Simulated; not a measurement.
**GaN (F-43m) under biaxial strain in the (111) plane**

Aim: how do the optical modes of GaN (F-43m) shift and split under this strain?

Method: DFT PBE, scalar-relativistic, plane waves, PAW; PAW set soft_1.

### 1. Starting point

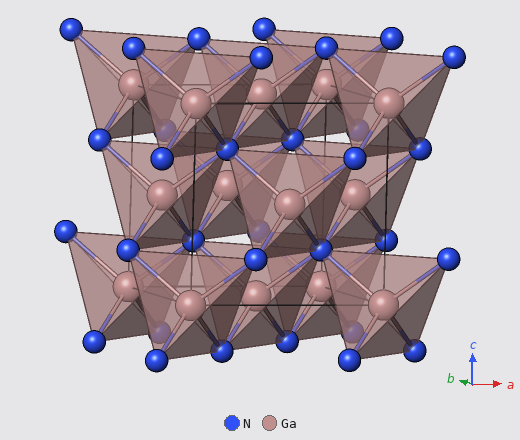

The cell as given, slightly off an axis (nitrogen blue, gallium pink). This picture shows the conventional cell, with its axes. Some periodic images of atoms are drawn too.

### 2. Bringing the structure to rest

Harmonic phonons are second derivatives at a point where the forces vanish, and they are wanted at zero stress, so atoms and cell are relaxed first.

input.yaml

```yaml
crystal:
  lattice:
    - [0.0, 2.2535006075, 2.2535006075]
    - [2.2535006075, 0.0, 2.2535006075]
    - [2.2535006075, 2.2535006075, 0.0]
  atoms:
    - { symbol: "N", position: [0.25, 0.25, 0.25] }
    - { symbol: Ga, position: [0.0, 0.0, 0.0] }
kpoints:
  mp_grid: { grid: [10, 10, 10] }
hamiltonian:
  xc: pbe
  pseudopotentials: { kind: paw, paw: { folder: soft_1 } }
scf:
  occupations: { method: gaussian, width: 0.02 }
output:
  forces: true
  stress: true
  eigenvalues: true
relax:
  adjacent_minimum: "off"
  f_tol: 0.005
  max_steps: 80
  cell: { stress_tol: 0.05 }
```

Started as:

```
dft run input.yaml --threads 4 --pin off --max-ram 10240MiB --backend cpu --events-out ev --progress --plain --runs-dir out
```

Numbers of over 12 decimals in the logs are rounded to 6 here.

The log of the run:

```text
Engine: dft, aarch64-unknown-linux-gnu
Pseudopotentials: kind: paw
Pseudopotential: N, paw, valence charge 5, recommended cutoff 420 eV (normal), soft_1/N.paw
Pseudopotential: Ga, paw, valence charge 13, recommended cutoff 420 eV (normal), soft_1/Ga.paw
Functional definition: PBE
  parameter kappa = 0.804
  parameter beta = 0.066725
  exchange = pbe_x(kappa = kappa, mu = beta*pi^2/3)
  correlation = pbe_c(beta = beta)
Crystal: 2 atoms, lattice volume = 22.888 Å³
Basis set: ecut = 420 eV, 459 PW (Γ), exchange–correlation on 48×48×48 points (8 copies of the dense FFT grid, shifted against one another)
Bands: 13, of which v1, the nominal top of the filled ones, is band 9 counted from 1 (8 counted from 0)
Symmetry: 24 space group operations
Space group: F-43m (ITA 216), of the structure as read, at distance tolerance 2.8e-5 Å
k-points: 47 of 1000 (time reversal used)
Non-local potential: N, projectors of the file, l = 0: 2, l = 1: 2, l = 2: 1
Non-local potential: Ga, projectors of the file, l = 0: 2, l = 1: 2, l = 2: 3, l = 3: 1
PAW form: soft (Blöchl's): semilocal exchange-correlation on the pseudo side does not see the compensation charge
PAW one-centre angular grid: N, 110 points (default); XC on 64 Gauss nodes
PAW one-centre angular grid: Ga, 590 points (default); XC on 64 Gauss nodes
Initial density: superposition of atomic densities (chi_scale 0.1, normalization cell, long waves kept (reshape's long-wave potential 0.00 eV rms))
Initial wavefunctions: pseudopotential atomic-orbital guess
Functional: x = pbe(κ = 0.804, μ = 0.219515), c = pbe(β = 0.066725)
SCF iter   1: F=—  HF=-4168.581873 eV  |F-HF|=—  |Δ(HF+E_count)|=         —  Δρ=1.12e-1  dr2=2.52e0  ethr=3.10e-3  ⟨swp⟩=4.7  Hψ=3128  notcnv=0
preconditioner: auto → none  [insulator: Δε(μ)=2.563 eV  Ē_g=19.105 eV  σ=0.020 eV  W_gap=1.00  n_scr=8 (ndim 8)  ℏωp=32.9 eV  f_vac=0.000  D(μ)=0.00/eV (n_scr^D=0)  ε∞_Penn≈4.0]
SCF iter   2: F=—  HF=-4167.982817 eV  |F-HF|=—  |Δ(HF+E_count)|=   5.99e-1  Δρ=4.32e-2  dr2=3.63e-1  ethr=3.10e-3  ⟨swp⟩=2.7  Hψ=1515  notcnv=0
SCF iter   3: F=—  HF=-4167.910080 eV  |F-HF|=—  |Δ(HF+E_count)|=   7.27e-2  Δρ=1.18e-2  dr2=1.32e-2  ethr=2.01e-3  ⟨swp⟩=2.6  Hψ=1083  notcnv=0
SCF iter   4: F=—  HF=-4167.903155 eV  |F-HF|=—  |Δ(HF+E_count)|=   6.93e-3  Δρ=2.12e-3  dr2=5.16e-4  ethr=7.31e-5  ⟨swp⟩=2.0  Hψ=1297  notcnv=0
SCF iter   5: F=—  HF=-4167.902996 eV  |F-HF|=—  |Δ(HF+E_count)|=   1.59e-4  Δρ=3.58e-4  dr2=1.27e-5  ethr=2.86e-6  ⟨swp⟩=2.0  Hψ=1216  notcnv=0
SCF iter   6: F=—  HF=-4167.903009 eV  |F-HF|=—  |Δ(HF+E_count)|=   1.27e-5  Δρ=2.39e-5  dr2=7.54e-8  ethr=5.56e-10  ⟨swp⟩=4.3  Hψ=3480  notcnv=0
SCF iter   7: F=-4167.903009 eV  HF=-4167.903009 eV  |F-HF|=3.56e-10  |Δ(HF+E_count)|=   1.09e-7  Δρ=1.79e-6  dr2=5.92e-10  ethr=4.19e-10  ⟨swp⟩=2.1  Hψ=2237  notcnv=0
SCF 1 converged in 7 iterations: F = -4167.903009 eV  dr2 = 5.92e-10
  greatest PAW one-centre occupation: 0.995 electrons in one spin orbital (limit 2), on the Ga atom at site 1 (counted from 0), in its partial waves of l = 2
relax step   1: F+E_penalty+E_count = -4167.90300878 eV  Δ(F+E_penalty+E_count) = +0.000e0 eV  max|allowed force component| = 3.701e-17 eV/Å  Δτ_max = 0.0000 Å  P = +5.058 GPa  Ω = 22.888 Å³  (7 SCF iters, dr2 threshold 1.00e-7 eV, accepted)
Crystal: 2 atoms, lattice volume = 23.255 Å³
Initial density: handed on by an earlier stage of this run
Initial wavefunctions: those handed on with the density
iter 1 solved again at ethr=1.32e-5 eV; its pass at ethr=3.10e-3 eV (dr2=2.37e-3 eV) is discarded
SCF iter   1: F=—  HF=-4167.911024 eV  |F-HF|=—  |Δ(HF+E_count)|=         —  Δρ=3.10e-3  dr2=2.41e-3  ethr=1.32e-5  ⟨swp⟩=2.0  Hψ=3781  notcnv=0
preconditioner: auto → none  [insulator: Δε(μ)=1.594 eV  Ē_g=18.625 eV  σ=0.020 eV  W_gap=1.00  n_scr=8 (ndim 8)  ℏωp=32.7 eV  f_vac=0.003  D(μ)=0.00/eV (n_scr^D=0)  ε∞_Penn≈4.1]
SCF iter   2: F=—  HF=-4167.910482 eV  |F-HF|=—  |Δ(HF+E_count)|=   5.42e-4  Δρ=1.08e-3  dr2=3.42e-4  ethr=1.32e-5  ⟨swp⟩=2.7  Hψ=1038  notcnv=0
SCF iter   3: F=—  HF=-4167.910423 eV  |F-HF|=—  |Δ(HF+E_count)|=   5.87e-5  Δρ=3.12e-4  dr2=1.13e-5  ethr=1.90e-6  ⟨swp⟩=2.8  Hψ=996  notcnv=0
SCF iter   4: F=—  HF=-4167.910418 eV  |F-HF|=—  |Δ(HF+E_count)|=   4.87e-6  Δρ=9.51e-5  dr2=9.59e-7  ethr=6.29e-8  ⟨swp⟩=2.1  Hψ=945  notcnv=0
iter 5 did not close the SCF: its close was put off for the readings that it lacked (scf_convergence_deferred on its scf_iter line)
SCF iter   5: F=-4167.910419 eV  HF=-4167.910419 eV  |F-HF|=3.09e-9  |Δ(HF+E_count)|=   7.52e-7  Δρ=7.45e-6  dr2=8.28e-9  ethr=5.33e-9  ⟨swp⟩=2.2  Hψ=817  notcnv=0
SCF iter   6: F=-4167.910419 eV  HF=-4167.910419 eV  |F-HF|=2.36e-10  |Δ(HF+E_count)|=   9.48e-9  Δρ=1.09e-6  dr2=1.43e-10  ethr=4.60e-11  ⟨swp⟩=1.1  Hψ=1842  notcnv=0
SCF 2 converged in 6 iterations: F = -4167.910419 eV  dr2 = 1.43e-10
relax step   2: F+E_penalty+E_count = -4167.91041904 eV  Δ(F+E_penalty+E_count) = -7.410e-3 eV  max|allowed force component| = 9.830e-18 eV/Å  Δτ_max = 0.0000 Å  P = +2.031 GPa  Ω = 23.255 Å³  energy of the carried Pulay correction = -6.753e-4 eV  (6 SCF iters, dr2 threshold 2.00e-7 eV, accepted)
Crystal: 2 atoms, lattice volume = 23.509 Å³
iter 1 solved again at ethr=5.92e-6 eV; its pass at ethr=3.10e-3 eV (dr2=1.07e-3 eV) is discarded
SCF iter   1: F=—  HF=-4167.911890 eV  |F-HF|=—  |Δ(HF+E_count)|=         —  Δρ=2.07e-3  dr2=1.09e-3  ethr=5.92e-6  ⟨swp⟩=2.0  Hψ=3779  notcnv=0
preconditioner: auto → none  [insulator: Δε(μ)=1.532 eV  Ē_g=18.547 eV  σ=0.020 eV  W_gap=1.00  n_scr=8 (ndim 8)  ℏωp=32.5 eV  f_vac=0.003  D(μ)=0.00/eV (n_scr^D=0)  ε∞_Penn≈4.1]
SCF iter   2: F=—  HF=-4167.911647 eV  |F-HF|=—  |Δ(HF+E_count)|=   2.44e-4  Δρ=7.26e-4  dr2=1.56e-4  ethr=5.92e-6  ⟨swp⟩=2.0  Hψ=897  notcnv=0
SCF iter   3: F=—  HF=-4167.911622 eV  |F-HF|=—  |Δ(HF+E_count)|=   2.47e-5  Δρ=2.05e-4  dr2=4.91e-6  ethr=8.67e-7  ⟨swp⟩=2.8  Hψ=999  notcnv=0
SCF iter   4: F=—  HF=-4167.911619 eV  |F-HF|=—  |Δ(HF+E_count)|=   3.18e-6  Δρ=6.32e-5  dr2=4.30e-7  ethr=2.73e-8  ⟨swp⟩=2.1  Hψ=957  notcnv=0
iter 5 did not close the SCF: its close was put off for the readings that it lacked (scf_convergence_deferred on its scf_iter line)
SCF iter   5: F=-4167.911619 eV  HF=-4167.911619 eV  |F-HF|=3.09e-9  |Δ(HF+E_count)|=   3.62e-7  Δρ=4.94e-6  dr2=3.96e-9  ethr=2.39e-9  ⟨swp⟩=2.6  Hψ=983  notcnv=0
SCF iter   6: F=-4167.911619 eV  HF=-4167.911619 eV  |F-HF|=1.46e-10  |Δ(HF+E_count)|=   5.30e-9  Δρ=7.33e-7  dr2=7.00e-11  ethr=2.20e-11  ⟨swp⟩=1.1  Hψ=1833  notcnv=0
SCF 3 converged in 6 iterations: F = -4167.911619 eV  dr2 = 7.00e-11
relax step   3: F+E_penalty+E_count = -4167.91161899 eV  Δ(F+E_penalty+E_count) = -1.200e-3 eV  max|allowed force component| = 9.252e-18 eV/Å  Δτ_max = 0.0000 Å  P = +0.086 GPa  Ω = 23.509 Å³  energy of the carried Pulay correction = -1.134e-3 eV  (6 SCF iters, dr2 threshold 2.00e-7 eV, accepted)
[...]
relax step   4: F+E_penalty+E_count = -4167.91160174 eV  Δ(F+E_penalty+E_count) = +1.725e-5 eV  max|allowed force component| = 2.371e-17 eV/Å  Δτ_max = 0.0000 Å  P = +0.002 GPa  Ω = 23.520 Å³  energy of the carried Pulay correction = -1.155e-3 eV  (6 SCF iters, dr2 threshold 1.83e-8 eV, accepted)
[...]
relax step   5: F+E_penalty+E_count = -4167.91294787 eV  Δ(F+E_penalty+E_count) = -1.346e-3 eV  max|allowed force component| = 3.585e-17 eV/Å  Δτ_max = 0.0000 Å  P = +0.081 GPa  Ω = 23.520 Å³  stress off target by 8.12e-2 GPa  SCF on the basis re-selected at this cell (its energy is not comparable with the rows above)  (6 SCF iters)
[...]
relax step   6: F+E_penalty+E_count = -4167.91293119 eV  Δ(F+E_penalty+E_count) = +1.668e-5 eV  max|allowed force component| = 2.602e-17 eV/Å  Δτ_max = 0.0000 Å  P = +0.001 GPa  Ω = 23.531 Å³  energy of the carried Pulay correction = -1.948e-5 eV  (6 SCF iters, dr2 threshold 1.65e-8 eV, accepted)
iter 1 solved again at ethr=2.83e-8 eV; its pass at ethr=3.10e-3 eV (dr2=5.09e-6 eV) is discarded
SCF iter   1: F=—  HF=-4167.912929 eV  |F-HF|=—  |Δ(HF+E_count)|=         —  Δρ=2.13e-7  dr2=2.91e-12  ethr=2.83e-8  ⟨swp⟩=3.2  Hψ=4973  notcnv=0
eigensolver tolerance schedule: the retry pair's looser diagonalisation over-reported the residual by 1753136.21 of it (diagonalisation noise at an unbounded share of the residual, at the tolerance the schedule requests for it); recorded, not acted on — ethr = c·dr2/N_el stays at c = 1.0e-1
SCF iter   2: F=—  HF=-4167.912931 eV  |F-HF|=—  |Δ(HF+E_count)|=   2.08e-6  Δρ=1.17e-7  dr2=1.25e-12  ethr=1.00e-12  ⟨swp⟩=2.4  Hψ=1095  notcnv=0
iter 3 did not close the SCF: its close was put off for the readings that it lacked (scf_convergence_deferred on its scf_iter line)
SCF iter   3: F=-4167.912931 eV  HF=-4167.912931 eV  |F-HF|=1.82e-12  |Δ(HF+E_count)|=  9.09e-13  Δρ=7.47e-8  dr2=4.16e-13  ethr=1.00e-12  ⟨swp⟩=1.0  Hψ=611  notcnv=0
iter 4 did not close the SCF: its close was put off for the readings that it lacked (scf_convergence_deferred on its scf_iter line)
SCF iter   4: F=-4167.912931 eV  HF=-4167.912931 eV  |F-HF|=0.00e0  |Δ(HF+E_count)|=    0.00e0  Δρ=5.28e-8  dr2=2.04e-13  ethr=1.00e-12  ⟨swp⟩=1.0  Hψ=611  notcnv=0
iter 5 did not close the SCF: its close was put off for the readings that it lacked (scf_convergence_deferred on its scf_iter line)
SCF iter   5: F=-4167.912931 eV  HF=-4167.912931 eV  |F-HF|=9.09e-13  |Δ(HF+E_count)|=    0.00e0  Δρ=2.95e-9  dr2=7.01e-16  ethr=1.00e-12  ⟨swp⟩=1.0  Hψ=611  notcnv=0
iter 6 did not close the SCF: its close was put off for the readings that it lacked (scf_convergence_deferred on its scf_iter line)
SCF iter   6: F=-4167.912931 eV  HF=-4167.912931 eV  |F-HF|=0.00e0  |Δ(HF+E_count)|=  9.09e-13  Δρ=7.39e-10  dr2=4.55e-17  ethr=1.00e-12  ⟨swp⟩=1.0  Hψ=611  notcnv=0
SCF iter   7: F=-4167.912931 eV  HF=-4167.912931 eV  |F-HF|=1.82e-12  |Δ(HF+E_count)|=  9.09e-13  Δρ=2.31e-10  dr2=2.60e-18  ethr=1.00e-12  ⟨swp⟩=1.9  Hψ=1607  notcnv=0
SCF 7 converged in 7 iterations: F = -4167.912931 eV  dr2 = 2.60e-18
relax step   7: F+E_penalty+E_count = -4167.91293119 eV  Δ(F+E_penalty+E_count) = +0.000e0 eV  max|allowed force component| = 2.544e-17 eV/Å  Δτ_max = 0.0000 Å  P = +0.002 GPa  Ω = 23.531 Å³  stress off target by 1.65e-3 GPa  SCF on the basis re-selected at this cell (its energy is not comparable with the rows above)  (7 SCF iters)
basis re-selected at this cell: Δ(F+E_penalty+E_count) = +0.000e0 eV, ΔP = +0.001 GPa vs the last step (what re-selecting the basis moved, of the pressure what is left beyond the Pulay correction that the steps carried, after the strain that the cell walked since its last selection, with what the two solves' SCF thresholds leave and, on support functions, any second-order correction that the steps lacked; it is no me [...]
SCF converged after 7 iterations
Free energy (F): -4167.912931 eV
Harris-Foulkes:  -4167.912931 eV  (|F-HF|=1.82e-12)
Internal energy: -4167.912931 eV  (E = F + TS)
E sigma→0 (E₀):  -4167.912931 eV
Fermi energy:    9.994623 eV
--- Per-component energies (eV) ---
  E_band       = -12.469366
  E_kinetic    = 239.705570
  E_local      = -1436.117811  (includes V_loc(G=0)·N_el)
  E_nonlocal   = -54.832816
  E_hartree    = 902.513705
  E_xc         = -121.961588
  E_vxc        = -130.459244  (∫ρ·V_xc dr)
  E_paw        = -2124.382431  (= ΣΔE_a)
  E_vpaw       = -435.793220  (= ΣTr[D̂ρ^β])
  E_aug_tail   = 0.000745  (compensation charges beyond the density's cutoff)
  E_ewald      = -1572.838305
  E_smearing   = -0.000000  (= −TS)
  E_closure    = 0.000000  (closes the sum)
  Σ components = -4167.912931   (vs F -4167.912931, Δ=0.00e0)
--- Forces (eV/Å), atoms counted from 1 ---
  atom   1  N      0.00000000     0.00000000     0.00000000
  atom   2  Ga     0.00000000     0.00000000     0.00000000
  max |Σ_I F_I| component: 1.83e-16 eV/Å
--- Stress (GPa, compression-positive) ---
        0.001648       0.000000       0.000000
        0.000000       0.001648       0.000000
        0.000000       0.000000       0.001648
  P = ⅓ Tr σ = 0.0016 GPa (0.016 kbar)
--- Band table (eV; the first three rows and the last of 47) ---
  k-point 0: bands = [... 5 lower, -3.9484, 9.2238, 9.2238, 9.2238, 10.7651, 19.3677, 19.3677, 19.3677]
  k-point 1: bands = [... 5 lower, -3.9496, 8.1122, 9.1210, 9.1210, 11.6460, 18.8681, 19.5254, 19.5254]
  k-point 2: bands = [... 5 lower, -3.9483, 6.3396, 8.8681, 8.8681, 12.7184, 18.0927, 19.7819, 19.7819]
  k-point 46: bands = [... 5 lower, -2.0163, 3.5807, 5.7546, 5.7974, 15.0002, 17.1622, 19.7248, 20.2871]
--- Relaxed structure (5 steps of the walk, 5 accepted, 2 SCFs on fresh bases) ---
  F+E_penalty+E_count = -4167.91293119 eV   max|allowed force component| = 2.544e-17 eV/Å   (the final SCF, on the basis selected at the relaxed cell)
  cell:  # Å, volume = 23.5309 Å³
    - [0, 2.274414, 2.274414]
    - [2.274414, 0, 2.274414]
    - [2.274414, 2.274414, 0]
  atoms:
    - { symbol: N, position: [0.250000, 0.250000, 0.250000] }
    - { symbol: Ga, position: [0, 0, 0] }
```

The job ended after 3.2 s (4 threads of Arm Neoverse V2, shared host; peak memory 0.32 GiB).

Step by step:

```csv
step,energy less that of the first step (eV),largest force component (eV/Å),pressure (GPa),volume (Å³)
1,0.0000,0.0000,5.06,22.89
2,-0.0074,0.0000,2.03,23.26
3,-0.0086,0.0000,0.09,23.51
4,-0.0086,0.0000,0.00,23.52
5*,-0.0099,0.0000,0.08,23.52
6,-0.0099,0.0000,0.00,23.53
7*,-0.0099,0.0000,0.00,23.53
```

Relaxation steps marked * repeat the geometry before them on a plane-wave basis chosen anew for their cell, so energy and pressure can jump there.

The run keeps the 24 symmetry operations that it works with, so distortions that break them were not tested.

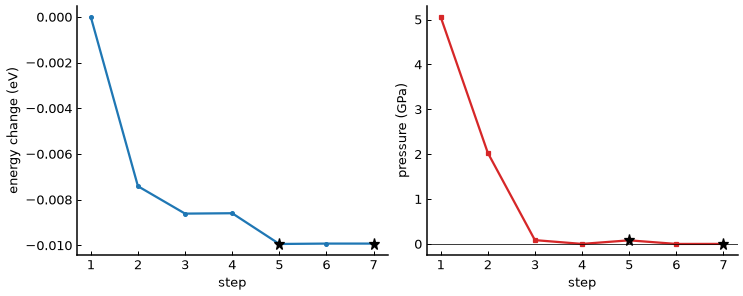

Energy and pressure along the relaxation. Stars mark steps on a basis chosen anew.

```csv
"conventional cell, symmetrised",before,after,change
a (Å),4.507,4.549,+0.9 %
b (Å),4.507,4.549,+0.9 %
c (Å),4.507,4.549,+0.9 %
volume (Å³/atom),11.44,11.77,+2.8 %
```

The relaxed structure:

```
N Ga
1.0
     0.00000    2.27441    2.27441
     2.27441    0.00000    2.27441
     2.27441    2.27441    0.00000
N Ga
1 1
Direct
  0.25000 0.25000 0.25000
  0.00000 0.00000 0.00000
```

This step gave:

```
pressure          : 0.001648 GPa
gap on the k-mesh : 1.541 eV
volume per atom   : 11.77 Å³
```

In this step the volume went from 11.44 to 11.77 Å³/atom.

### 3. Tight relaxation

A first tight relaxation and response on 12×12×12 k points, not shown, drew a warning on the mesh, so the tight relaxation is repeated on 16×16×16 points.

input.yaml, the sections that differ from step 2:

```yaml
crystal:
  lattice:
    - [0.0, 2.27441411, 2.27441411]
    - [2.27441411, 0.0, 2.27441411]
    - [2.27441411, 2.27441411, 0.0]
  atoms:
    - { symbol: "N", position: [0.25, 0.25, 0.25] }
    - { symbol: Ga, position: [0.0, 0.0, 0.0] }
kpoints:
  mp_grid: { grid: [16, 16, 16] }
scf:
  occupations: { method: fixed }
relax:
  adjacent_minimum: "off"
  f_tol: 0.001
  max_steps: 60
  cell: { stress_tol: 0.01 }
# hamiltonian, output: as in step 2
```

The log of the run:

```text
[...]
Crystal: 2 atoms, lattice volume = 23.531 Å³
Basis set: ecut = 420 eV, 459 PW (Γ), exchange–correlation on 48×48×48 points (8 copies of the dense FFT grid, shifted against one another)
Bands: 13, of which v1, the nominal top of the filled ones, is band 9 counted from 1 (8 counted from 0)
Symmetry: 24 space group operations
[...]
k-points: 145 of 4096 (time reversal used)
[...]
k-point 144: bands = [... 5 lower, -1.9924, 3.6336, 5.6539, 5.7229, 15.3887, 17.3337, 19.2756, 20.2192]
--- Relaxed structure (1 steps of the walk, 1 accepted, 1 SCFs on fresh bases) ---
[...]
cell:  # Å, volume = 23.5309 Å³
    - [0.0, 2.27441411, 2.27441411]
    - [2.27441411, 0.0, 2.27441411]
    - [2.27441411, 2.27441411, 0.0]
  atoms:
    - { symbol: N, position: [0.25, 0.25, 0.25] }
    - { symbol: Ga, position: [0.0, 0.0, 0.0] }
[key lines of the parts left out:]
SCF converged after 6 iterations
Free energy (F): -4167.913027 eV
Fermi energy:    9.223664 eV
P = ⅓ Tr σ = 0.0061 GPa (0.061 kbar)
```

The job ended after 2.5 s (4 threads; peak memory 0.37 GiB; 9.4 s of CPU time).

Little changed from the start: no atom moved by 0.005 Å and no cell edge by 0.1 %.

This step gave:

- pressure: 0.006137 GPa

The forces vanish by symmetry and the pressure is 0.006 GPa, within the tolerances set. The cell now holds 11.77 Å³/atom.

(Continued in part 2 of 3.)

[Logs are printed without paths, hosts, clocks, repeated set-up lines and the standing remarks that a program may print on its own settings, such as how far it seeks lower states.]

[Hosts, paths, dates, database ids (printed as entryN), source tags and the programs' standing remarks are cut or masked in the printed files.]
